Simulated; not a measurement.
# AsN (model structure): what the settings do to the optical spectrum, part 2 of 2

How far do the settings move the optical read-outs of AsN (model structure)? The structure is a model built here, which may or may not match a known phase.

DFT, PBE, plane-wave PAW, default files, scalar-relativistic, independent-particle optical response without local fields.

So far. Step 6 (Biaxial strain, x +4.0 %, y +4.0 %): The static polarisability goes from 4.53 to 4.62 Å, the least direct gap goes from 1.46 to 1.45 eV, the onset goes from 1.46 to 1.45 eV and the strongest peak, at 9.02 eV before, now lies at 6.48 eV (another peak of like height takes the lead), at about the same cost.

### Step 8. Spin-orbit coupling

Does spin-orbit coupling matter here? It needs spinor wave functions, so it costs several times more.

This step: DFT, PBE, plane-wave PAW, default files, with spin-orbit coupling, independent-particle optical response without local fields.

The input, input.yaml:

```yaml
crystal:
  lattice:
    - [3.9585859748, 0.0, 0.0]
    - [0.0, 2.9549203587, 0.0]
    - [0.0, 0.0, 17.32]
  atoms:
    - { symbol: As, position: [0.7127973704, 0.5, 0.5668588936] }
    - { symbol: As, position: [0.4145452346, 0.5, 0.4331411064] }
    - { symbol: "N", position: [0.0091826779, 0.0, 0.5395346635] }
    - { symbol: "N", position: [0.1181599271, 0.0, 0.4604653365] }
kpoints:
  mp_grid: { grid: [7, 9, 1] }
scf:
  occupations: { method: fixed }
hamiltonian:
  xc: pbe
  pseudopotentials: { kind: paw_fr }
magnetization:
  noncollinear: true
  spin_orbit: true
output:
  optics:
    e_range: [0, 20]
    de: 0.05
    sigma: 0.1
    nscf_kmesh: { grid: [12, 16, 1] }
    bands: { spectra_wanted_up_to: 20 }
```

The run is started by

```console
dft run input.yaml --threads 4 --pin off --max-ram 8192MiB --backend cpu --events-out ev --progress --plain --runs-dir out
```

Numbers of over 12 decimals in the logs are rounded to 6 here.

Output:

```text
[...]
Crystal: 4 atoms, lattice volume = 202.597 Å³
Basis set: ecut = 420 eV, 3929 PW (Γ)
Bands: 48, of which v1, the nominal top of the filled ones, is band 40 counted from 1 (39 counted from 0)
[...]
k-points: 20 of 63
[...]
SCF 1 converged in 11 iterations: F = -10477.928366 eV  dr2 = 2.33e-12
[...]
SCF converged after 11 iterations
Magnetization: |M| = 0.0000 μB,  M = (+0.0000, +0.0000, +0.0000) μB
[...]
Free energy (F): -10477.928366 eV
[...]
Fermi energy:    -0.751226 eV
[...]
(head of the table of spectra)
# eps_inf(xx yy zz) = 4.298362 4.162278 2.889658
# eps_inf_bands = all
# eps_inf_summed_bands(xx yy zz) = 4.279835 4.144423 2.872170
# eps_inf_completed(xx yy zz) = 4.298362 4.162278 2.889658
# k_sum = mesh_cells
# eps2_relative_error = 0.0015
# eps_inf_relative_error = 0.0038
# f_sum_n_eff(xx yy zz) = 17.574297 17.731280 17.943479 of n_electrons = 40.000000
# f_sum_n_eff_momentum_only(xx yy zz) = 18.513170 18.675493 18.693446
# n_bands = 172
# n_bands_set_by = photon_energy
# valid_up_to_ev = 27.085323
# evaluated_top_ev = 67.000000
# all_electron_strengths = true
# band_completion = completed
# lanczos_steps = 6
# wanted_up_to_ev = 20.000000
# change_inside_cells = 0.0004 (estimated)
```

Wall time 7.6 min (4 threads of Intel Xeon Platinum 8488C (Sapphire Rapids), shared host); peak memory 3.9 GiB.

Read-outs, printed or worked out from the files:

```
static polarisability along x                         : 4.546 Å
onset (0.5 % absorbance, or the direct gap if higher) : 1.456 eV
strongest absorbance peak                             : 9.025 eV
peak absorbance                                       : 16.73 %
least direct gap on the mesh                          : 1.456 eV
bands summed                                          : 172
spectra valid up to                                   : 27.09 eV
program's estimate of the k-sum error in Im epsilon   : 0.15 %
electrons in the f-sum                                : 17.57
```

The absorbance of the free sheet, E ∥ x has structure finer than the step of the table below, so its rows give means over 1 eV, whole bins alone (the curve runs from 0 to 20 eV). Peaks (eV: height): base run 1.6: 6.28, 4.0: 9.80, 5.8: 11.7, 7.5: 15.0, 9.0: 16.7, 10.9: 10.1, 12.7: 8.35; spin-orbit coupling 1.6: 6.28, 4.0: 9.77, 5.8: 11.7, 7.5: 14.4, 9.0: 16.6, 10.9: 10.1, 12.7: 8.34.

The runs together, line E ∥ x. The absorbance of the free sheet, E ∥ x by photon energy; means over each step:

| photon energy (eV) | base run (%) | spin-orbit coupling (%) |
| --- | --- | --- |
| 1 | 0.358 | 0.382 |
| 2 | 5.62 | 5.62 |
| 3 | 4.42 | 4.41 |
| 4 | 8.34 | 8.34 |
| 5 | 8.22 | 8.19 |
| 6 | 9.58 | 9.57 |
| 7 | 9.80 | 9.77 |
| 8 | 10.8 | 10.8 |
| 9 | 12.3 | 12.3 |
| 10 | 6.53 | 6.54 |
| 11 | 7.40 | 7.40 |
| 12 | 5.69 | 5.69 |
| 13 | 7.52 | 7.53 |
| 14 | 5.58 | 5.58 |
| 15 | 4.68 | 4.68 |
| 16 | 3.97 | 3.98 |
| 17 | 3.45 | 3.45 |
| 18 | 2.65 | 2.65 |
| 19 | 2.07 | 2.07 |

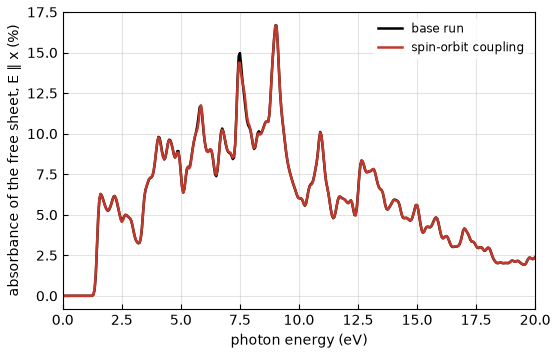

Absorbance of the free sheet, E ∥ x, plotted against photon energy.

The static polarisability goes from 4.53 to 4.55 Å, the least direct gap stays at 1.46 eV, the onset stays at 1.46 eV and the strongest peak stays at 9.02 eV, at 10 times the base run's time.

### Step 9. Runs side by side

Missteps, static runs and runs along another axis are left out of this table.

Times are for 4 threads of Intel Xeon Platinum 8488C (Sapphire Rapids), shared host. The runs compared:

| no. | run | strongest absorbance peak (eV) | static polarisability along x (Å) | onset (0.5 % absorbance, or the direct gap if higher) (eV) | time | memory (GiB) |
| --- | --- | --- | --- | --- | --- | --- |
| 1 | spectrum | 9.025 | 4.535 | 1.462 | 45 s | 1.5 |
| 2 | functional PBEsol | 8.969 | 4.647 | 1.464 | 48 s | 1.5 |
| 3 | biaxial strain, x +4.0 %, y +4.0 % | 6.477 | 4.620 | 1.455 | 55 s | 1.6 |
| 4 | coarser mesh, 4×6×1 | 9.024 | 4.533 | 1.462 | 14 s | 0.97 |
| 5 | spin-orbit coupling | 9.025 | 4.546 | 1.456 | 7.6 min | 3.9 |

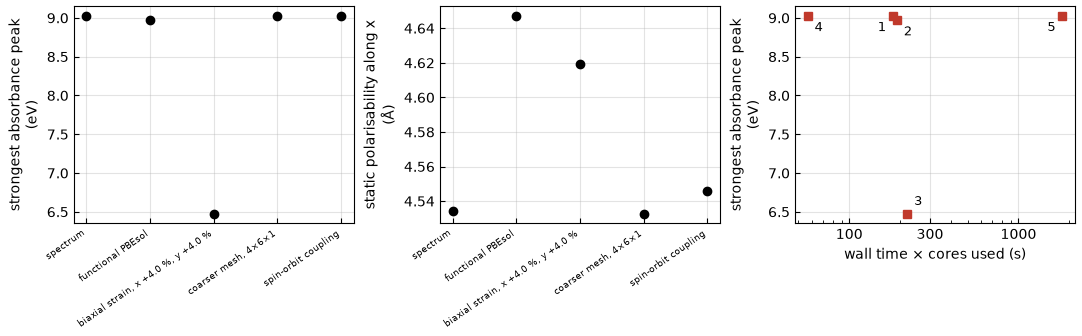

The series as plots; the last panel sets the first result against cost, with the runs numbered as in the table.

### Step 10. Summary of results

| Item | Value |
| --- | --- |
| static polarisability along x | 4.53 Å |
| onset (0.5 % absorbance, or the direct gap if higher) | 1.46 eV |
| strongest absorbance peak | 9.02 eV |
| peak absorbance | 16.8 % |

In words: The static polarisability, missteps apart, moves most in “functional PBEsol” (+2 %) and “biaxial strain, x +4.0 %, y +4.0 %” (+2 %). It changes by under 1 % in “spin-orbit coupling” and “coarser mesh, 4×6×1”. Lines 0.1 eV wide carry a tail of absorption under the direct gap, past the threshold already at 1.36 eV. Excitons and phonon-assisted transitions are missing, and so are local fields; PBE gaps are as a rule too small, which pulls the onset down and the polarisability up. In the base run ε includes the program's bounded estimate of what the bands above those summed add. In the base run the cell is 17.3 Å high, and the in-plane polarisability is (ε − 1) times that height over 4π; a run in another cell uses its own height.

[Logs are printed without paths, hosts, clocks, repeated set-up lines and the standing remarks that a program may print on its own settings, such as how far it seeks lower states.]

[Hosts, paths, dates, database ids (printed as entryN), source tags and the programs' standing remarks are cut or masked in the printed files.]
